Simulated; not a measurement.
Run report: CH2FNOSi, molecular dynamics

System: CH2FNOSi.
Method: RKS r2SCAN-d3bjatm/def2-SVP.

The geometry comes from this level: PBE0-D4/def2-TZVP. Figures and captions count atoms from 1; the log counts them from 0 in places.

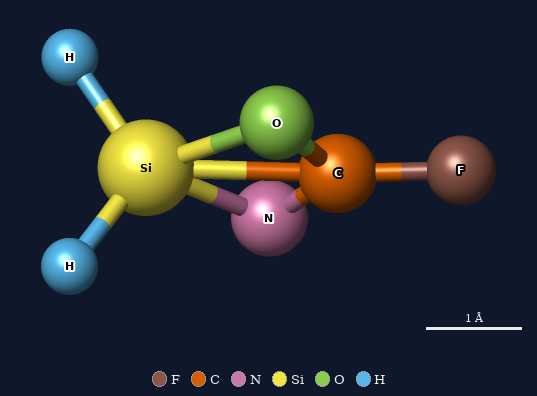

The starting structure (ball-and-stick view, seen at a tilt). Bond lengths as drawn: C–F 1.30 Å, C–N 1.27 Å, C–O 1.35 Å, C–Si 2.02 Å, H–Si 1.48 Å, N–Si 1.75 Å and O–Si 1.74 Å.

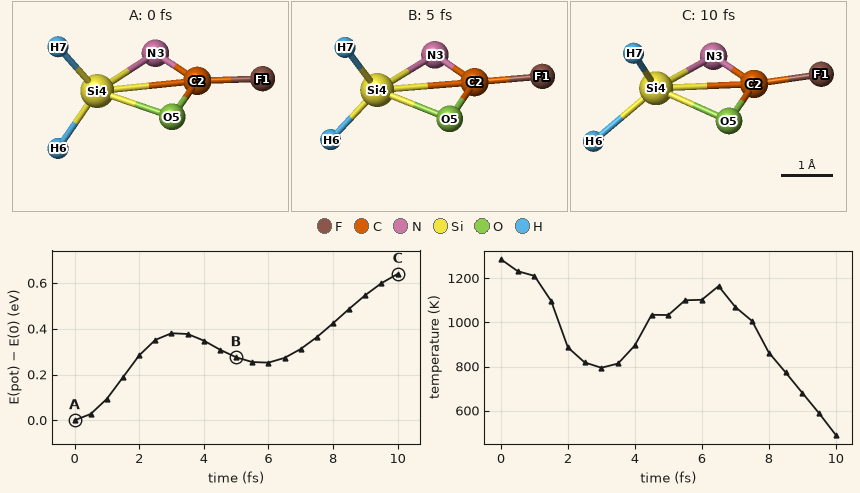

Frames of the molecular dynamics (ball-and-stick, seen at a tilt) above the curves, on which the letters mark them. The trajectory kept here has 21 frames over 10 fs. The temperature starts at 1286 K, ranges from 490 to 1286 K and averages 897 K over the second half. The potential energy ends 0.640 eV above its first value. After an unweighted best fit of the last frame on the first, the root-mean-square displacement is 0.21 Å.

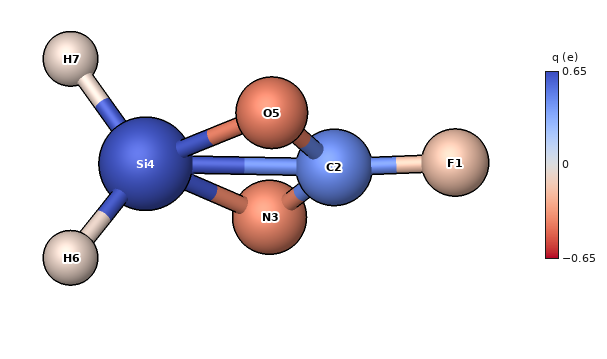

Mulliken charges, as the colour of each atom (ball-and-stick view, seen at a tilt; atoms are numbered from 1 in the order of the input). By element: F −0.16, C +0.45, N −0.37, Si +0.62, O −0.40 and H −0.08 to −0.07 e.

These pictures come from the run below.

The input:
```yaml
crystal:
  periodic: [false, false, false]
  atoms:
    - {symbol: F, position_ang: [0.403082, -1.880134, 1.448328]}
    - {symbol: C, position_ang: [0.133992, -0.927894, 0.603441]}
    - {symbol: N, position_ang: [-0.578821, -1.003114, -0.449660]}
    - {symbol: Si, position_ang: [-0.150468, 0.694089, -0.570425]}
    - {symbol: O, position_ang: [0.683490, 0.269155, 0.895630]}
    - {symbol: H, position_ang: [-1.214150, 1.688648, -0.331494]}
    - {symbol: H, position_ang: [0.783974, 1.091149, -1.641321]}
basis:
  gaussian: {orbitals: def2-SVP}
hamiltonian: {xc: {name: r2SCAN}, dispersion: d3bjatm}
md: {timestep: 0.5 fs, n_steps: 20, ensemble: nvt_langevin, temperature: 1500, initial_velocities: maxwell_boltzmann, friction: 0.01, seed: 439}
```

Command:
```bash
dft run in.yaml --threads 2 --pin off --events-out ev --progress --plain --max-ram 4352MiB
```

Output:
```
Functional definition: r2SCAN
  name "r2SCAN"
  cite "Furness, Kaplan, Ning, Perdew & Sun, J. Phys. Chem. Lett. 11, 8208 (2020) doi:10.1021/acs.jpclett.0c02405"
  cite "Furness, Kaplan, Ning, Perdew & Sun, J. Phys. Chem. Lett. 11, 9248 (2020) doi:10.1021/acs.jpclett.0c03077"
  parent r2scan
  parameter k0 = 0.174
  parameter k1 = 0.065
  parameter a1 = 4.9479
  exchange = r2scan_x(k0 = k0, k1 = k1, a1 = a1)
  correlation = r2scan_c
933 factors; their error is unknown
mean field evaluation 1: about -15181.9150 eV, gradient 6.0e1 eV
mean field evaluation 2: about -15167.3005 eV, gradient 9.7e1 eV
mean field evaluation 4: about -15188.5466 eV, gradient 8.8e0 eV
mean field evaluation 8: about -15188.6907 eV, gradient 2.6e-1 eV
mean field evaluation 16: about -15188.6225 eV, gradient 6.6e-5 eV
mean field -15188.62248714 eV, -558.1715811842 hartree, gradient 2.2e-5 eV, S^2 0.000000; 0 other end points of the search recorded, 0 dependent functions left out
the calculation of the forces begins
reference -15188.62249403 eV, -558.1715814375 hartree; 23, 23 occupied and 61, 61 virtual orbitals, 933 factors
md step     0: t =     0.00 fs  T =  1285.7 K  F+E_penalty+E_count = -15188.65610907 eV  E_kin = 1.163340 eV  (28 SCF iters)
these checks for a lower state are left out or cut short: starts, cluster_reference, orbital_swaps, neighbouring_geometries, increment
933 factors; their error is unknown
mean field -15188.59495139 eV, -558.1705692640 hartree, gradient 2.5e-5 eV, S^2 0.000000; 0 other end points of the search recorded, 0 dependent functions left out
[... from here on the field's lines of each further geometry are left out, up to the last ...]
md step     1: t =     0.50 fs  T =  1231.9 K  F+E_penalty+E_count = -15188.62859282 eV  E_kin = 1.114631 eV  (30 SCF iters)
md step     2: t =     1.00 fs  T =  1210.6 K  F+E_penalty+E_count = -15188.56254785 eV  E_kin = 1.095405 eV  (30 SCF iters)
md step     3: t =     1.50 fs  T =  1097.0 K  F+E_penalty+E_count = -15188.46792921 eV  E_kin = 0.992549 eV  (29 SCF iters)
md step     4: t =     2.00 fs  T =   886.5 K  F+E_penalty+E_count = -15188.37244401 eV  E_kin = 0.802166 eV  (29 SCF iters)
md step     5: t =     2.50 fs  T =   818.6 K  F+E_penalty+E_count = -15188.30476305 eV  E_kin = 0.740691 eV  (30 SCF iters)
md step     6: t =     3.00 fs  T =   794.3 K  F+E_penalty+E_count = -15188.27565857 eV  E_kin = 0.718694 eV  (31 SCF iters)
md step     7: t =     3.50 fs  T =   813.7 K  F+E_penalty+E_count = -15188.27895862 eV  E_kin = 0.736242 eV  (31 SCF iters)
md step     8: t =     4.00 fs  T =   895.5 K  F+E_penalty+E_count = -15188.30772150 eV  E_kin = 0.810303 eV  (31 SCF iters)
md step     9: t =     4.50 fs  T =  1034.3 K  F+E_penalty+E_count = -15188.34732101 eV  E_kin = 0.935831 eV  (30 SCF iters)
md step    10: t =     5.00 fs  T =  1033.2 K  F+E_penalty+E_count = -15188.38068315 eV  E_kin = 0.934862 eV  (30 SCF iters)
md step    11: t =     5.50 fs  T =  1100.1 K  F+E_penalty+E_count = -15188.40150685 eV  E_kin = 0.995382 eV  (30 SCF iters)
md step    12: t =     6.00 fs  T =  1102.1 K  F+E_penalty+E_count = -15188.40407200 eV  E_kin = 0.997234 eV  (29 SCF iters)
md step    13: t =     6.50 fs  T =  1164.3 K  F+E_penalty+E_count = -15188.38344030 eV  E_kin = 1.053438 eV  (30 SCF iters)
md step    14: t =     7.00 fs  T =  1069.7 K  F+E_penalty+E_count = -15188.34441110 eV  E_kin = 0.967901 eV  (31 SCF iters)
md step    15: t =     7.50 fs  T =  1006.2 K  F+E_penalty+E_count = -15188.29260189 eV  E_kin = 0.910405 eV  (31 SCF iters)
md step    16: t =     8.00 fs  T =   863.4 K  F+E_penalty+E_count = -15188.23220570 eV  E_kin = 0.781187 eV  (31 SCF iters)
md step    17: t =     8.50 fs  T =   773.7 K  F+E_penalty+E_count = -15188.16904868 eV  E_kin = 0.700031 eV  (31 SCF iters)
md step    18: t =     9.00 fs  T =   680.8 K  F+E_penalty+E_count = -15188.10904621 eV  E_kin = 0.616045 eV  (29 SCF iters)
md step    19: t =     9.50 fs  T =   588.7 K  F+E_penalty+E_count = -15188.05679480 eV  E_kin = 0.532682 eV  (31 SCF iters)
the calculation of the forces begins
reference -15187.98274288 eV, -558.1480710164 hartree; 23, 23 occupied and 61, 61 virtual orbitals, 933 factors
933 factors; their error is unknown
mean field evaluation 192: about -15187.9827 eV, gradient 1.8e-3 eV
mean field -15187.98273582 eV, -558.1480707570 hartree, gradient 2.7e-5 eV, S^2 0.000000; 1 other end points of the search recorded, 0 dependent functions left out
the calculation of the forces begins
reference -15187.98274288 eV, -558.1480710164 hartree; 23, 23 occupied and 61, 61 virtual orbitals, 933 factors
md step    20: t =    10.00 fs  T =   490.1 K  F+E_penalty+E_count = -15188.01639207 eV  E_kin = 0.443455 eV  (29 SCF iters)
Total energy: -15188.01639913 eV, -558.1493078606 hartree
Atom 0 at     0.484227    -1.957233     1.364903 Å, force    -0.379215     1.549079    -0.527854 eV/Å
Atom 1 at     0.114820    -0.899081     0.610895 Å, force     0.578189    -1.714173     1.101385 eV/Å
Atom 2 at    -0.602581    -1.011681    -0.457662 Å, force     0.529988     0.442428     0.294343 eV/Å
Atom 3 at    -0.094070     0.658164    -0.588006 Å, force    -1.899658     3.366869    -0.772219 eV/Å
Atom 4 at     0.621007     0.317491     0.964707 Å, force    -0.645034    -1.515675     0.565750 eV/Å
Atom 5 at    -1.172810     1.944835    -0.721185 Å, force     1.294730    -2.040602     0.371994 eV/Å
Atom 6 at     1.124610     1.101584    -1.218893 Å, force     0.521000    -0.087925    -1.033399 eV/Å
Dipole moment:     0.032203     0.399971    -0.204477 e Å
```

Trajectory as extended XYZ (Å, eV, eV/Å), 14 of the 21 frames kept, from step=0 to step=20:
```
7
Properties=species:S:1:pos:R:3:forces:R:3 step=0 time_fs=0.0 energy=-15188.65611 temperature=1285.7
F     0.4031   -1.8801    1.4483    0.0793  -0.2218   0.2221
C     0.1340   -0.9279    0.6034    0.0948  -0.1059   0.1928
N    -0.5788   -1.0031   -0.4497   -0.3822  -0.3604  -0.4186
Si   -0.1505    0.6941   -0.5704   -0.2509   0.4689  -0.5967
O     0.6835    0.2692    0.8956    0.4590   0.1207   0.6451
H    -1.2142    1.6886   -0.3315   -0.0617   0.0677   0.0180
H     0.7840    1.0911   -1.6413    0.0617   0.0308  -0.0629
7
Properties=species:S:1:pos:R:3:forces:R:3 step=2 time_fs=1.0 energy=-15188.56255 temperature=1210.6
F     0.4117   -1.8877    1.4411   -0.0592   0.1582  -0.0540
C     0.1212   -0.9228    0.5978    0.7662  -0.4633   1.1540
N    -0.5839   -1.0037   -0.4462   -0.7096  -0.3000  -0.9390
Si   -0.1471    0.6928   -0.5644    1.2689  -0.2693  -1.3433
O     0.6764    0.2779    0.8972    0.3340  -0.1690   0.7338
H    -1.1492    1.6514   -0.3715   -1.3346   1.2036   0.2712
H     0.8423    1.1049   -1.6144   -0.2657  -0.1601   0.1773
7
Properties=species:S:1:pos:R:3:forces:R:3 step=3 time_fs=1.5 energy=-15188.46793 temperature=1097.0
F     0.4164   -1.8921    1.4374   -0.1263   0.3469  -0.1807
C     0.1156   -0.9204    0.5955    1.0743  -0.6148   1.5889
N    -0.5863   -1.0039   -0.4445   -0.8517  -0.2739  -1.1747
Si   -0.1449    0.6919   -0.5625    2.0407  -0.6794  -1.6551
O     0.6729    0.2828    0.8982    0.2706  -0.3257   0.7732
H    -1.1202    1.6371   -0.3904   -1.9808   1.8000   0.3683
H     0.8719    1.1118   -1.6015   -0.4268  -0.2530   0.2800
7
Properties=species:S:1:pos:R:3:forces:R:3 step=5 time_fs=2.5 energy=-15188.30476 temperature=818.6
F     0.4255   -1.9014    1.4304   -0.2381   0.7000  -0.4084
C     0.1078   -0.9155    0.5912    1.5744  -0.9489   2.3797
N    -0.5891   -1.0041   -0.4416   -1.1078  -0.2232  -1.6165
Si   -0.1395    0.6904   -0.5595    2.9576  -1.1138  -2.0152
O     0.6651    0.2911    0.9017    0.1920  -0.5527   0.8738
H    -1.0831    1.6283   -0.4254   -2.7333   2.5115   0.4246
H     0.9263    1.1189   -1.5694   -0.6449  -0.3729   0.3619
7
Properties=species:S:1:pos:R:3:forces:R:3 step=6 time_fs=3.0 energy=-15188.27566 temperature=794.3
F     0.4295   -1.9059    1.4265   -0.2822   0.8426  -0.4913
C     0.1047   -0.9133    0.5896    1.7442  -1.0982   2.6596
N    -0.5903   -1.0043   -0.4413   -1.1743  -0.1930  -1.7466
Si   -0.1364    0.6890   -0.5587    3.0225  -1.0083  -2.0768
O     0.6611    0.2947    0.9043    0.1432  -0.6479   0.9053
H    -1.0763    1.6333   -0.4439   -2.7383   2.5135   0.3866
H     0.9512    1.1194   -1.5513   -0.7150  -0.4087   0.3632
7
Properties=species:S:1:pos:R:3:forces:R:3 step=8 time_fs=4.0 energy=-15188.30772 temperature=895.5
F     0.4369   -1.9147    1.4191   -0.3611   1.0814  -0.6292
C     0.0998   -0.9099    0.5877    1.9981  -1.3029   3.0816
N    -0.5916   -1.0040   -0.4418   -1.2455  -0.1723  -1.9019
Si   -0.1299    0.6851   -0.5593    2.5480  -0.2485  -2.0109
O     0.6530    0.3014    0.9118    0.0103  -0.8394   0.9059
H    -1.0775    1.6608   -0.4830   -2.1748   1.9346   0.2630
H     0.9954    1.1192   -1.5105   -0.7750  -0.4529   0.2915
7
Properties=species:S:1:pos:R:3:forces:R:3 step=9 time_fs=4.5 energy=-15188.34732 temperature=1034.3
F     0.4405   -1.9196    1.4154   -0.3963   1.2025  -0.6945
C     0.0983   -0.9081    0.5872    2.0733  -1.4085   3.2242
N    -0.5917   -1.0040   -0.4427   -1.2383  -0.1589  -1.9073
Si   -0.1268    0.6825   -0.5606    2.0898   0.3454  -1.9339
O     0.6495    0.3046    0.9164   -0.0756  -0.9330   0.8753
H    -1.0842    1.6841   -0.5041   -1.6779   1.4143   0.2063
H     1.0154    1.1171   -1.4883   -0.7749  -0.4619   0.2299
7
Properties=species:S:1:pos:R:3:forces:R:3 step=11 time_fs=5.5 energy=-15188.40151 temperature=1100.1
F     0.4481   -1.9295    1.4077   -0.4319   1.4056  -0.7676
C     0.0986   -0.9047    0.5887    2.0034  -1.6150   3.2037
N    -0.5917   -1.0062   -0.4451   -1.0604  -0.0791  -1.6913
Si   -0.1212    0.6761   -0.5643    1.0737   1.5255  -1.7766
O     0.6421    0.3101    0.9258   -0.2205  -1.0962   0.8227
H    -1.1042    1.7388   -0.5455   -0.6563   0.3077   0.1507
H     1.0495    1.1101   -1.4404   -0.7080  -0.4484   0.0584
7
Properties=species:S:1:pos:R:3:forces:R:3 step=12 time_fs=6.0 energy=-15188.40407 temperature=1102.1
F     0.4522   -1.9338    1.4036   -0.4369   1.4691  -0.7795
C     0.1000   -0.9038    0.5901    1.8727  -1.6814   3.0620
N    -0.5922   -1.0075   -0.4468   -0.8988  -0.0276  -1.4899
Si   -0.1181    0.6730   -0.5664    0.5899   2.0205  -1.6934
O     0.6380    0.3121    0.9308   -0.2770  -1.1649   0.7975
H    -1.1153    1.7678   -0.5674   -0.2164  -0.1876   0.1533
H     1.0636    1.1067   -1.4146   -0.6335  -0.4282  -0.0500
7
Properties=species:S:1:pos:R:3:forces:R:3 step=14 time_fs=7.0 energy=-15188.34441 temperature=1069.7
F     0.4606   -1.9413    1.3950   -0.4419   1.5739  -0.7778
C     0.1028   -0.9014    0.5935    1.6154  -1.8027   2.7646
N    -0.5942   -1.0104   -0.4492   -0.5620   0.1185  -1.0997
Si   -0.1106    0.6674   -0.5716   -0.2735   2.7831  -1.4893
O     0.6314    0.3158    0.9411   -0.4019  -1.2981   0.7123
H    -1.1363    1.8262   -0.6111    0.4787  -1.0031   0.1932
H     1.0881    1.1027   -1.3605   -0.4148  -0.3716  -0.3032
7
Properties=species:S:1:pos:R:3:forces:R:3 step=15 time_fs=7.5 energy=-15188.29260 temperature=1006.2
F     0.4643   -1.9442    1.3898   -0.4327   1.5923  -0.7489
C     0.1046   -0.9004    0.5954    1.4653  -1.8245   2.5593
N    -0.5953   -1.0118   -0.4507   -0.3833   0.1960  -0.8853
Si   -0.1074    0.6648   -0.5747   -0.6274   3.0396  -1.3661
O     0.6290    0.3173    0.9458   -0.4701  -1.3628   0.6628
H    -1.1449    1.8538   -0.6324    0.7222  -1.3079   0.2224
H     1.0979    1.1017   -1.3324   -0.2740  -0.3326  -0.4442
7
Properties=species:S:1:pos:R:3:forces:R:3 step=17 time_fs=8.5 energy=-15188.16905 temperature=773.7
F     0.4716   -1.9499    1.3791   -0.4067   1.5981  -0.6716
C     0.1089   -0.8993    0.6001    1.1286  -1.8127   2.0588
N    -0.5975   -1.0131   -0.4540   -0.0251   0.3103  -0.4350
Si   -0.1021    0.6604   -0.5810   -1.2465   3.3555  -1.1024
O     0.6249    0.3188    0.9538   -0.5710  -1.4677   0.5932
H    -1.1593    1.9028   -0.6705    1.0535  -1.7484   0.2839
H     1.1095    1.1018   -1.2809    0.0672  -0.2352  -0.7270
7
Properties=species:S:1:pos:R:3:forces:R:3 step=18 time_fs=9.0 energy=-15188.10905 temperature=680.8
F     0.4759   -1.9525    1.3741   -0.3968   1.5889  -0.6274
C     0.1112   -0.8990    0.6034    0.9429  -1.7845   1.7487
N    -0.5991   -1.0128   -0.4553    0.1662   0.3560  -0.1849
Si   -0.0994    0.6591   -0.5837   -1.4920   3.4154  -0.9814
O     0.6237    0.3188    0.9575   -0.6065  -1.5005   0.5764
H    -1.1650    1.9217   -0.6879    1.1617  -1.8890   0.3132
H     1.1153    1.1023   -1.2575    0.2244  -0.1864  -0.8446
7
Properties=species:S:1:pos:R:3:forces:R:3 step=20 time_fs=10.0 energy=-15188.01639 temperature=490.1
F     0.4842   -1.9572    1.3649   -0.3792   1.5491  -0.5279
C     0.1148   -0.8991    0.6109    0.5782  -1.7142   1.1014
N    -0.6026   -1.0117   -0.4577    0.5300   0.4424   0.2943
Si   -0.0941    0.6582   -0.5880   -1.8997   3.3669  -0.7722
O     0.6210    0.3175    0.9647   -0.6450  -1.5157   0.5657
H    -1.1728    1.9448   -0.7212    1.2947  -2.0406   0.3720
H     1.1246    1.1016   -1.2189    0.5210  -0.0879  -1.0334
```

Key numbers:

| quantity | value |
| --- | --- |
| outcome | finished |
| mean temperature over the second half | 897 K |
| trajectory | 20 steps, 10 fs |
| ensemble | nvt_langevin |
| temperature in the input | 1500 K |
| time step | 0.5 fs |
| potential energy (last step) | −15188.0164 eV |
| mean-field energy (last step) | −15187.9827 eV |
| dispersion energy (last step) | −0.0337 eV |
| SCF solution under orbital rotations (last step) | stable |
| largest force (length of the vector) (last step) | 3.942 eV/Å |
| dipole moment (last step) | 2.16 D |
| hardware | 2 threads of Arm Neoverse V2, 23 GiB of memory available, shared host |
| wall time | 41 s (CPU time 79 s) |
| peak memory | 0.37 GiB |

Notes:

So short a trajectory is not equilibrated. The logged temperature at the start can lie below the typed one, since it is counted over all degrees of freedom. The temperature stays far from the 1500 K of the thermostat over the second half: the run isn't equilibrated.
